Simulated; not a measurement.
# Dielectric function and optical constants of TiSe2

Aim: the dielectric function of TiSe2, and the optical constants that follow from it. The cell comes from an older database entry, whose edges can differ from later determinations, mostly by under a per cent.

Main program and level: unnamed code; DFT, PBE, plane-wave PAW, default files, scalar-relativistic, independent-particle optical response without local fields.

### 1. The starting structure

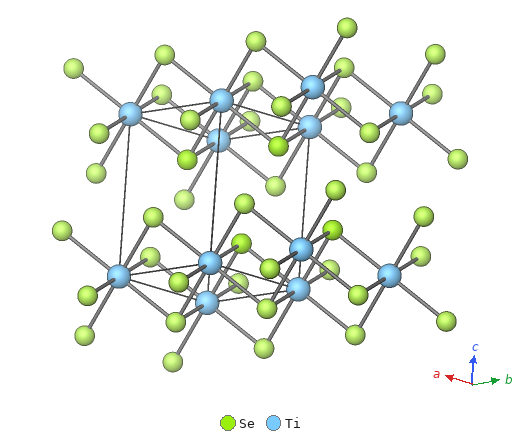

The starting structure, seen from a free direction (selenium green, titanium blue). 1×2×1 cells are drawn. Some periodic images of atoms are drawn too.

### 2. Ground state and bands

First the ground state: is it a metal or has it a gap?

This step: DFT, PBE, plane-wave PAW, default files, scalar-relativistic, ground state.

Input file input.yaml:

```yaml
crystal:
  lattice:
    - [3.536, 0.0, 0.0]
    - [-1.768, 3.0622658278, 0.0]
    - [0.0, 0.0, 6.004]
  atoms:
    - { symbol: Se, position: [0.6666666667, 0.3333333333, 0.7448] }
    - { symbol: Se, position: [0.3333333333, 0.6666666667, 0.2552] }
    - { symbol: Ti, position: [0.0, 0.0, 0.0] }
kpoints:
  mp_grid: { grid: [7, 7, 4] }
  band_path:
    path:
      - [[0.0, 0.0, 0.0], [0.5, 0.0, 0.0], [0.33333333, 0.33333333, 0.0], [0.0, 0.0, 0.0], [0.0, 0.0, 0.5], [0.5, 0.0, 0.5], [0.33333333, 0.33333333, 0.5], [0.0, 0.0, 0.5]]
      - [[0.5, 0.0, 0.5], [0.5, 0.0, 0.0]]
      - [[0.33333333, 0.33333333, 0.0], [0.33333333, 0.33333333, 0.5]]
    npoints: 6
scf:
  occupations: { method: fermi_dirac, width: 0.05 }
  n_extra_bands: 7
hamiltonian:
  xc: pbe
  pseudopotentials: { kind: paw }
output:
  forces: true
  stress: true
  populations: true
  write_bands: true
  write_density: true
  write_potential: true
  elf: true
  volumetric_format: npy
```

Run with:

```
> dft run input.yaml --threads 4 --pin off --max-ram 8192MiB --backend cpu --events-out ev --progress --plain --runs-dir out
```

Numbers of over 12 decimals in the logs are rounded to 6 here.

Log:

```text
scf.n_extra_bands = 7 over 22 filled bands (N_el = 44.0): the run solves 29 bands
Engine: dft, x86_64-unknown-linux-gnu
Pseudopotentials: kind: paw
Pseudopotential: Se, paw, valence charge 16, recommended cutoff 420 eV (normal), Se.paw
Pseudopotential: Ti, paw, valence charge 12, recommended cutoff 420 eV (normal), Ti.paw
Functional definition: PBE
  parameter kappa = 0.804
  parameter beta = 0.066725
  exchange = pbe_x(kappa = kappa, mu = beta*pi^2/3)
  correlation = pbe_c(beta = beta)
Crystal: 3 atoms, lattice volume = 65.012 Å³
Basis set: ecut = 420 eV, 1287 PW (Γ), exchange–correlation on 48×48×90 points (8 copies of the dense FFT grid, shifted against one another)
Bands: 29, of which v1, the nominal top of the filled ones, is band 22 counted from 1 (21 counted from 0)
Symmetry: 12 space group operations
Space group: P-3m1 (ITA 164), of the structure as read, at distance tolerance 4.0e-5 Å
k-points: 28 of 196
Non-local potential: Se, projectors of the file, l = 0: 2, l = 1: 2, l = 2: 3, l = 3: 1
Non-local potential: Ti, projectors of the file, l = 0: 3, l = 1: 2, l = 2: 3, l = 3: 1
PAW form: soft (Blöchl's): semilocal exchange-correlation on the pseudo side does not see the compensation charge
PAW one-centre angular grid: Se, 590 points (default); XC on 64 Gauss nodes
PAW one-centre angular grid: Ti, 590 points (default); XC on 64 Gauss nodes
Initial density: superposition of atomic densities (neutral atoms: chi_scale 0, normalization atom), corrected by the library's trained network
Initial wavefunctions: pseudopotential atomic-orbital guess
Functional: x = pbe(κ = 0.804, μ = 0.219515), c = pbe(β = 0.066725)
SCF iter   1: F=—  HF=-13441.172300 eV  |F-HF|=—  |Δ(HF+E_count)|=         —  Δρ=2.05e-3  dr2=5.37e-3  ethr=1.77e-3  ⟨swp⟩=5.9  Hψ=3408  notcnv=0  defer=2
preconditioner: auto → LDOS  [metal: Δε(μ)=0.119 eV  Ē_g=8.632 eV  σ=0.050 eV  W_gap=0.49  n_scr=22 (ndim 8)  ℏωp=18.4 eV  f_vac=0.032  D(μ)=1.08/eV (n_scr^D=2)  β→1.0]
SCF iter   2: F=—  HF=-13441.173248 eV  |F-HF|=—  |Δ(HF+E_count)|=   9.48e-4  Δρ=2.46e-3  dr2=8.72e-3  ethr=1.22e-5  ⟨swp⟩=2.0  Hψ=1196  notcnv=0  defer=19
SCF iter   3: F=—  HF=-13441.172414 eV  |F-HF|=—  |Δ(HF+E_count)|=   8.34e-4  Δρ=4.46e-4  dr2=2.28e-4  ethr=1.22e-5  ⟨swp⟩=2.0  Hψ=907  notcnv=0  defer=19
SCF iter   4: F=—  HF=-13441.172391 eV  |F-HF|=—  |Δ(HF+E_count)|=   2.34e-5  Δρ=2.68e-5  dr2=4.69e-7  ethr=5.19e-7  ⟨swp⟩=1.3  Hψ=798  notcnv=0  defer=19
SCF iter   5: F=—  HF=-13441.172394 eV  |F-HF|=—  |Δ(HF+E_count)|=   3.11e-6  Δρ=1.49e-5  dr2=2.03e-7  ethr=1.07e-9  ⟨swp⟩=2.1  Hψ=1409  notcnv=0  defer=19
SCF iter   6: F=-13441.172394 eV  HF=-13441.172394 eV  |F-HF|=2.42e-9  |Δ(HF+E_count)|=   7.14e-8  Δρ=2.62e-6  dr2=4.20e-9  ethr=2.27e-10  ⟨swp⟩=10.7  Hψ=5054  notcnv=0
SCF 1 converged in 6 iterations: F = -13441.172394 eV  dr2 = 4.20e-9
  greatest PAW one-centre occupation: 1.000 electrons in one spin orbital (limit 2), on the Se atom at site 1 (counted from 0), in its partial waves of l = 2
NSCF: frozen V_eff on 57 k-points
SCF converged after 6 iterations
Free energy (F): -13441.172394 eV
Harris-Foulkes:  -13441.172394 eV  (|F-HF|=2.42e-9)
Internal energy: -13441.163368 eV  (E = F + TS)
E sigma→0 (E₀):  -13441.167881 eV
Entropy (-TS):   -0.009026 eV (-3.009 meV/atom)
Fermi energy:    9.675886 eV
--- Per-component energies (eV) ---
  E_band       = -922.458038
  E_kinetic    = 509.518735
  E_local      = -5777.826032  (includes V_loc(G=0)·N_el)
  E_nonlocal   = -1185.005952
  E_hartree    = 2790.798272
  E_xc         = -307.004375
  E_vxc        = -319.792097  (∫ρ·V_xc dr)
  E_paw        = -4868.996120  (= ΣΔE_a)
  E_vpaw       = 269.051956  (= ΣTr[D̂ρ^β])
  E_aug_tail   = -0.001079  (compensation charges beyond the density's cutoff)
  E_ewald      = -4602.646816
  E_smearing   = -0.009026  (= −TS)
  E_closure    = 0.000000  (closes the sum)
  Σ components = -13441.172394   (vs F -13441.172394, Δ=0.00e0)
--- Forces (eV/Å), atoms counted from 1 ---
  atom   1  Se    -0.00000000     0.00000000    -0.08281050
  atom   2  Se     0.00000000    -0.00000000     0.08281050
  atom   3  Ti    -0.00000000    -0.00000000     0.00000000
  max |Σ_I F_I| component: 1.39e-17 eV/Å
--- Stress (GPa, compression-positive) ---
        0.916780      -0.000000      -0.000000
       -0.000000       0.916780      -0.000000
       -0.000000      -0.000000       2.436861
  P = ⅓ Tr σ = 1.4235 GPa (14.235 kbar)
--- Band table (eV; the first three rows and the last of 28) ---
  k-point 0: bands = [... 18 lower, 7.3461, 9.8379, 10.1263, 10.1263, 10.1269, 10.1269, 10.3166, 12.9783, ... 3 higher]
  k-point 1: bands = [... 18 lower, 7.3733, 8.4861, 10.0112, 10.0112, 10.1223, 10.1223, 10.7706, 13.1412, ... 3 higher]
  k-point 2: bands = [... 18 lower, 7.4017, 7.4017, 9.9068, 9.9068, 10.1130, 10.1130, 10.8883, 13.3020, ... 3 higher]
  k-point 27: bands = [... 18 lower, 6.2985, 6.6754, 7.6119, 7.6205, 10.6522, 10.8288, 11.1359, 12.7118, ... 3 higher]
--- Löwdin populations: 3 sites ---
  site symbol       q [e]
     0     Se     16.2821
     1     Se     16.2821
     2     Ti     11.2870
  spilling = 0.003380 (of n_electrons = 44.000000)
```

Wall time 0.8 s (4 threads of Intel Xeon 6975P-C (Granite Rapids), shared host); peak memory 0.45 GiB; 2.5 s of CPU time.

Read-outs, printed or worked out from the files:

| Item | Value |
| --- | --- |
| free energy | -13441.1724 eV |
| Fermi energy | 9.676 eV |
| electrons | 44 |
| symmetry operations | 12 |
| pressure | 1.423 GPa |
| volume | 65.01 Å³ |
| gap on the path | 0 eV |

There are states at the Fermi level within the smearing, so the occupations stay smeared and the carriers get a Drude term. The cell is left with a pressure of 1.4 GPa and forces up to 0.08 eV/Å, as it stands unrelaxed at this level.

Electronic bands along the path, in eV, zero at the Fermi level; # counts the bands kept:

| point | #3 | #4 | #5 | #6 | #7 | #8 | #9 | #10 |
| --- | --- | --- | --- | --- | --- | --- | --- | --- |
| Γ | -2.33 | 0.16 | 0.45 | 0.45 | 0.45 | 0.45 | 0.64 | 3.30 |
| M | -2.78 | -2.72 | -2.30 | -1.41 | 0.09 | 1.34 | 1.73 | 3.19 |
| K | -3.97 | -2.59 | -2.59 | -2.40 | 1.09 | 1.62 | 1.62 | 2.57 |
| Γ | -2.33 | 0.16 | 0.45 | 0.45 | 0.45 | 0.45 | 0.64 | 3.30 |
| A | -2.27 | -2.27 | 0.23 | 0.23 | 0.44 | 0.44 | 1.21 | 3.63 |
| L | -2.72 | -2.51 | -1.23 | -1.01 | -0.17 | 1.34 | 1.70 | 3.08 |
| H | -3.82 | -3.15 | -2.10 | -2.10 | 1.10 | 1.25 | 1.25 | 3.39 |
| A | -2.27 | -2.27 | 0.23 | 0.23 | 0.44 | 0.44 | 1.21 | 3.63 |
| jump to L | -2.72 | -2.51 | -1.23 | -1.01 | -0.17 | 1.34 | 1.70 | 3.08 |
| M | -2.78 | -2.72 | -2.30 | -1.41 | 0.09 | 1.34 | 1.73 | 3.19 |
| jump to K | -3.97 | -2.59 | -2.59 | -2.40 | 1.09 | 1.62 | 1.62 | 2.57 |
| H | -3.82 | -3.15 | -2.10 | -2.10 | 1.10 | 1.25 | 1.25 | 3.39 |

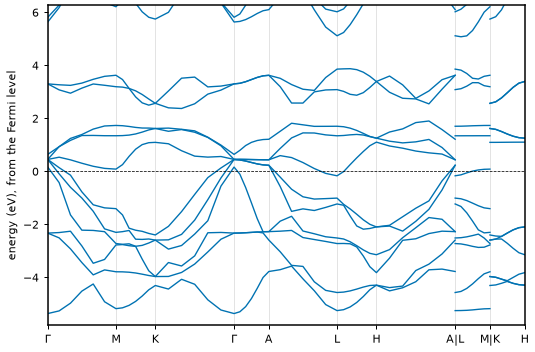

Electronic bands along the path.

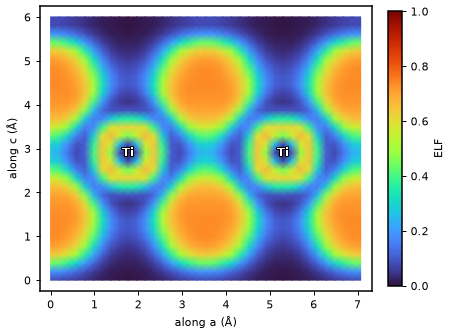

ELF in the ac plane at fractional y = 0.000, with atoms of Ti within 0.2 Å of it. It is the smooth field of the valence electrons, not physical close to the nuclei. The map starts off the cell's origin, so that atoms lie inside it.

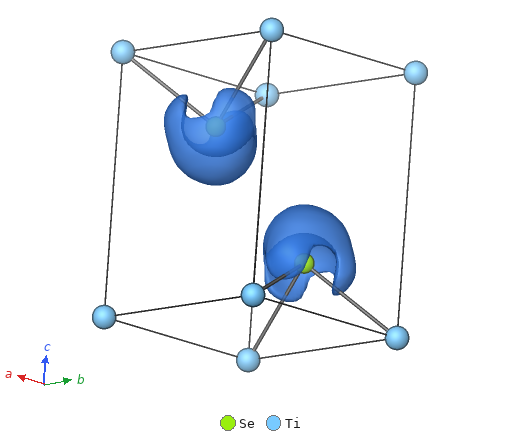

Surface of ELF = 0.78. Bonds to atoms that aren't drawn are left out.

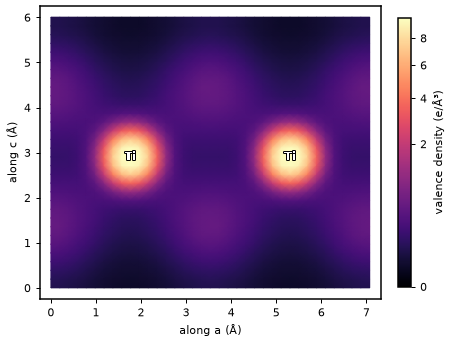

Valence density in the ac plane at fractional y = 0.000, with atoms of Ti within 0.2 Å of it. It is the smooth field of the valence electrons, not physical close to the nuclei. The map starts off the cell's origin, so that atoms lie inside it. The colour scale is stretched toward low values.

### 3. Spectrum

The spectrum is a sum over vertical transitions between filled and empty bands at the fixed density, so many empty bands are needed.

This step: DFT, PBE, plane-wave PAW, default files, scalar-relativistic, independent-particle optical response without local fields.

input.yaml, the sections that differ from step 2:

```yaml
kpoints:
  mp_grid: { grid: [10, 10, 5] }
scf:
  occupations: { method: fermi_dirac, width: 0.05 }
output:
  optics:
    e_range: [0, 20]
    de: 0.05
    sigma: 0.1
    drude_damping: 0.05
    nscf_kmesh: { grid: [12, 12, 6] }
    bands: { spectra_wanted_up_to: 20 }
# crystal, hamiltonian: as in step 2
```

Log:

```text
[...]
Crystal: 3 atoms, lattice volume = 65.012 Å³
Basis set: ecut = 420 eV, 1287 PW (Γ)
Bands: 27, of which v1, the nominal top of the filled ones, is band 22 counted from 1 (21 counted from 0)
[... 1 set-up line as in the run before ...]
[...]
k-points: 58 of 500
[...]
SCF iter   1: F=—  HF=-13441.176665 eV  |F-HF|=—  |Δ(HF+E_count)|=         —  Δρ=2.63e-3  dr2=9.72e-3  ethr=1.77e-3  ⟨swp⟩=5.7  Hψ=5846  notcnv=0
[...]
SCF iter   9: F=-13441.176670 eV  HF=-13441.176670 eV  |F-HF|=7.28e-12  |Δ(HF+E_count)|=  8.19e-11  Δρ=2.62e-8  dr2=4.47e-13  ethr=1.00e-12  ⟨swp⟩=3.0  Hψ=3402  notcnv=0
SCF 1 converged in 9 iterations: F = -13441.176670 eV  dr2 = 4.47e-13
[...]
NSCF: frozen V_eff on 100 k-points
output.optics: what the bands over the 60 summed would add to eps1, eps2 and the energy-loss function is held between a lower and an upper bound (7 Lanczos steps). eps1, eps2 and their loss function (loss_summed_bands) are given on every row as the summed bands alone make them. Along an axis, on a row where the two bounds hold the loss function to about 1 % of the greater of itself and 0.5 % of |1/eps|, its cell (loss_completed) is given, with the completed eps1 and eps2 that it is formed of (a cell that is left empty reads nan in the table and null in the record). The two bounds hold it so along every axis on all 400 rows up to 20.000 eV. [rest of the remark cut]
SCF converged after 9 iterations
Free energy (F): -13441.176670 eV
[...]
Internal energy: -13441.170749 eV  (E = F + TS)
E sigma→0 (E₀):  -13441.173709 eV
Entropy (-TS):   -0.005921 eV (-1.974 meV/atom)
Fermi energy:    9.654249 eV
[...]
--- Band table (eV; the first three rows and the last of 58) ---
  k-point 0: bands = [... 18 lower, 7.3436, 9.8399, 10.1168, 10.1168, 10.1309, 10.1309, 10.3088, 12.9745, ... 1 higher]
  k-point 1: bands = [... 18 lower, 7.3622, 8.8402, 10.0485, 10.0485, 10.1157, 10.1157, 10.6993, 13.0875, ... 1 higher]
  k-point 2: bands = [... 18 lower, 7.3935, 7.4505, 9.9309, 9.9309, 10.1048, 10.1048, 10.8652, 13.2677, ... 1 higher]
  k-point 57: bands = [... 18 lower, 6.0616, 6.7015, 7.5100, 7.6028, 10.6885, 10.8813, 11.0825, 12.7167, ... 1 higher]
```

Run time: 2.1 min. Hardware: 4 threads; peak memory 1.6 GiB.

This step gave:

```
main peak of the optical conductivity above 1 eV, first axis : 9.240 eV
Drude plasma energy, first axis                              : 2.676 eV
bands summed                                                 : 60
spectra valid up to                                          : 30.22 eV
program's estimate of the k-sum error in Im epsilon          : 0.05 %
electrons in the f-sum                                       : 20.73
```

The Im ε has structure finer than the step of the table below, so its rows give means over 2 eV, whole bins alone (the curve runs from 0.3 to 20 eV). Peaks (eV: height): E ∥ x or y 1.2: 35.3, 3.3: 12.3, 9.2: 5.69; E ∥ z 1.3: 9.30, 3.7: 14.6, 8.4: 7.33.

The Im ε by photon energy; means over each step:

| photon energy (eV) | E ∥ x or y | E ∥ z |
| --- | --- | --- |
| 2 | 16.6 | 7.02 |
| 4 | 10.3 | 11.5 |
| 6 | 3.66 | 5.08 |
| 8 | 3.89 | 5.45 |
| 10 | 4.33 | 4.05 |
| 12 | 2.55 | 2.67 |
| 14 | 1.56 | 1.35 |
| 16 | 0.682 | 0.614 |
| 18 | 0.361 | 0.418 |

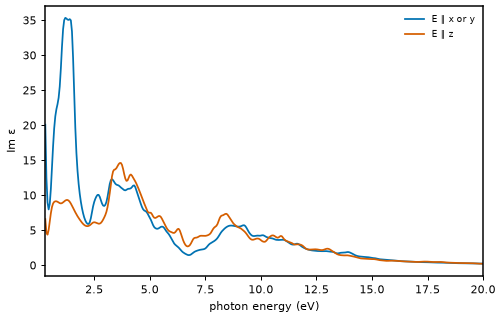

Im ε, plotted against photon energy.

Table of Re ε by photon energy:

| photon energy (eV) | E ∥ x or y | E ∥ z |
| --- | --- | --- |
| 2 | -2.70 | 7.89 |
| 4 | 1.26 | 3.76 |
| 6 | -2.35 | -0.206 |
| 8 | 2.87 | 2.66 |
| 10 | -0.546 | -0.927 |
| 12 | -1.52 | -1.76 |
| 14 | -1.22 | -1.33 |
| 16 | -0.739 | -0.614 |
| 18 | -0.215 | -0.209 |
| 20 | 0.103 | 0.0655 |

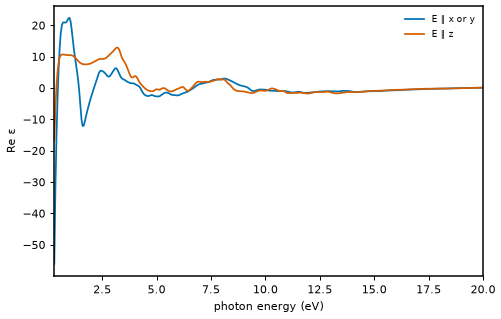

Re ε against photon energy.

Loss function −Im 1/ε at q → 0 against energy loss; read off at these points:

| energy loss (eV) | E ∥ x or y | E ∥ z |
| --- | --- | --- |
| 1.0 | 0.0218 | 0.0471 |
| 2.0 | 0.119 | 0.0608 |
| 3.0 | 0.0842 | 0.0382 |
| 4.0 | 0.0909 | 0.0754 |
| 5.0 | 0.127 | 0.133 |
| 6.0 | 0.194 | 0.213 |
| 6.7 | 0.683 | 0.348 |
| 7.0 | 0.368 | 0.208 |
| 8.0 | 0.169 | 0.146 |
| 9.0 | 0.180 | 0.178 |
| 10.0 | 0.233 | 0.263 |
| 11.0 | 0.251 | 0.218 |
| 12.0 | 0.299 | 0.270 |
| 13.0 | 0.391 | 0.315 |
| 14.0 | 0.379 | 0.377 |
| 15.0 | 0.489 | 0.537 |
| 16.0 | 0.674 | 0.815 |
| 17.0 | 1.14 | 1.42 |
| 18.0 | 2.04 | 1.82 |
| 19.0 | 3.58 | 3.10 |
| 19.8 | 4.12 | 4.69 |
| 20.0 | 3.78 | 4.46 |

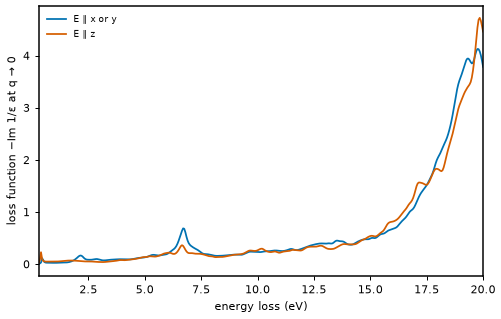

Loss function −Im 1/ε at q → 0 against energy loss.

The reflectivity at normal incidence has structure finer than the step of the table below, so its rows give means over 1 eV, whole bins alone (the curve runs from 0.3 to 20 eV). Peaks (eV: height): E ∥ x or y 1.6: 67.4, 4.5: 47.6, 16.2: 48.4; E ∥ z 0.8: 36.3, 4.5: 44.3, 6.4: 34.3, 9.3: 39.5, 12.0: 43.5, 14.4: 50.8.

The reflectivity at normal incidence by photon energy; means over each step:

| photon energy (eV) | E ∥ x or y (%) | E ∥ z (%) |
| --- | --- | --- |
| 1 | 54.0 | 35.4 |
| 2 | 47.1 | 30.4 |
| 3 | 36.9 | 35.7 |
| 4 | 42.8 | 43.0 |
| 5 | 44.7 | 39.8 |
| 6 | 42.1 | 33.6 |
| 7 | 14.3 | 20.6 |
| 8 | 19.6 | 27.5 |
| 9 | 31.3 | 38.2 |
| 10 | 32.7 | 31.8 |
| 11 | 35.5 | 37.2 |
| 12 | 38.9 | 40.1 |
| 13 | 36.2 | 41.8 |
| 14 | 39.6 | 47.7 |
| 15 | 45.2 | 48.6 |
| 16 | 47.2 | 45.6 |
| 17 | 44.3 | 38.8 |
| 18 | 38.3 | 34.8 |
| 19 | 31.1 | 31.9 |

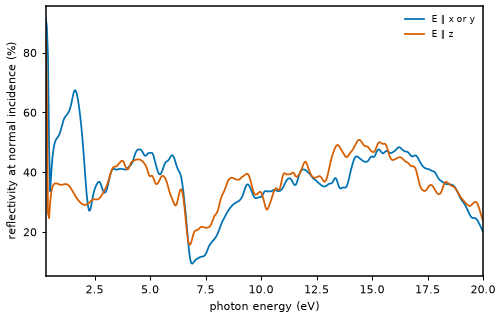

Reflectivity at normal incidence, plotted against photon energy.

The refractive index n and extinction k by photon energy:

| photon energy (eV) | n, E ∥ x or y | k, E ∥ x or y | n, E ∥ z | k, E ∥ z |
| --- | --- | --- | --- | --- |
| 2 | 1.61 | 2.30 | 2.98 | 0.989 |
| 4 | 2.47 | 2.20 | 2.87 | 2.11 |
| 6 | 0.991 | 1.83 | 1.50 | 1.56 |
| 8 | 1.94 | 0.951 | 2.11 | 1.33 |
| 10 | 1.36 | 1.55 | 1.17 | 1.52 |
| 12 | 0.804 | 1.47 | 0.786 | 1.54 |
| 14 | 0.694 | 1.31 | 0.530 | 1.27 |
| 16 | 0.360 | 0.932 | 0.363 | 0.864 |
| 18 | 0.321 | 0.564 | 0.381 | 0.595 |
| 20 | 0.413 | 0.261 | 0.373 | 0.272 |

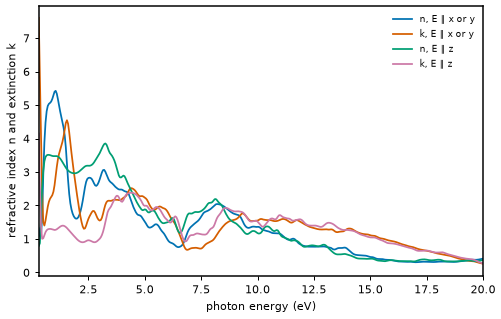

Refractive index n and extinction k against photon energy.

From ε follow the optical constants at some laser and lamp lines:

| wavelength (nm) | n xy | k xy | R (%) xy | 1/α xy | n z | k z | R (%) z | 1/α z |
| --- | --- | --- | --- | --- | --- | --- | --- | --- |
| 1064 | 5.12 | 3.430 | 58.4 | 25 nm | 3.45 | 1.323 | 36.0 | 64 nm |
| 800 | 3.26 | 4.545 | 66.4 | 14 nm | 3.08 | 1.326 | 33.1 | 48 nm |
| 633 | 1.61 | 2.495 | 50.6 | 20 nm | 2.97 | 1.018 | 29.2 | 50 nm |
| 532 | 2.47 | 1.312 | 28.2 | 32 nm | 3.16 | 0.914 | 30.3 | 46 nm |
| 450 | 2.65 | 1.828 | 36.4 | 20 nm | 3.29 | 0.902 | 31.5 | 40 nm |
| 248 | 1.52 | 2.234 | 46.4 | 8.8 nm | 1.88 | 1.989 | 38.6 | 9.9 nm |
| 193 | 0.77 | 1.334 | 37.3 | 12 nm | 1.32 | 1.616 | 33.9 | 9.5 nm |

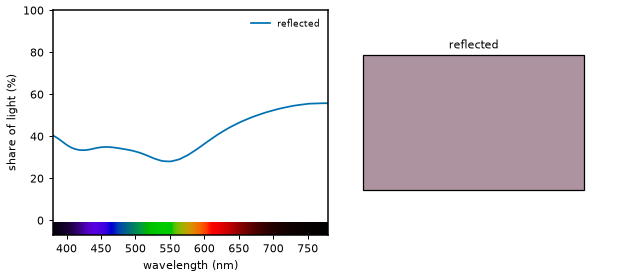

Light reflected across the visible range, with the colour that it makes of daylight (sRGB).

A polished face would reflect 32 % of daylight and look faintly pink-red (CIE x = 0.327, y = 0.312 under D65).

### 4. Outcome

| Quantity | Value |
| --- | --- |
| gap on the path | 0 eV |
| main peak of the optical conductivity above 1 eV, first axis | 9.24 eV |
| Drude plasma energy, first axis | 2.68 eV |

What this shows: At this level (PBE, independent particles) TiSe2 is a metal with a Drude plasma energy of 2.7 eV along x, 2.7 eV along y and 1.7 eV along z; it reflects 27 % at 550 nm for E ∥ x. Along x the bare Drude plasma energy is 2.7 eV; Re ε first rises through zero at 0.47 eV, far lower, because interband transitions screen the carriers. Im ε is 8.2 there, so the loss peak at that energy is weak. A polished face would reflect 32 % of daylight and look faintly pink-red (CIE x = 0.327, y = 0.312 under D65). In the base run ε includes the program's bounded estimate of what the bands above those summed add. The carriers' damping of 0.05 eV is typed, not computed; at 0.8 eV the carriers give 3 % of Im ε along the first axis; the rest comes from the sum over bands, which at low energy also holds close bands and the noise of the mesh. The run has no spin polarisation; magnetic order or correlation, untested here, could change the spectrum. The Fermi-Dirac width of 0.05 eV acts as an electron temperature of 580 K in the carriers' term. Besides steps told in other documents, this task had 1 step that ran out of time; those not told in a step above aren't shown.

[Logs are printed without paths, hosts, clocks, repeated set-up lines and the standing remarks that a program may print on its own settings, such as how far it seeks lower states.]

[Hosts, paths, dates, database ids (printed as entryN), source tags and the programs' standing remarks are cut or masked in the printed files.]
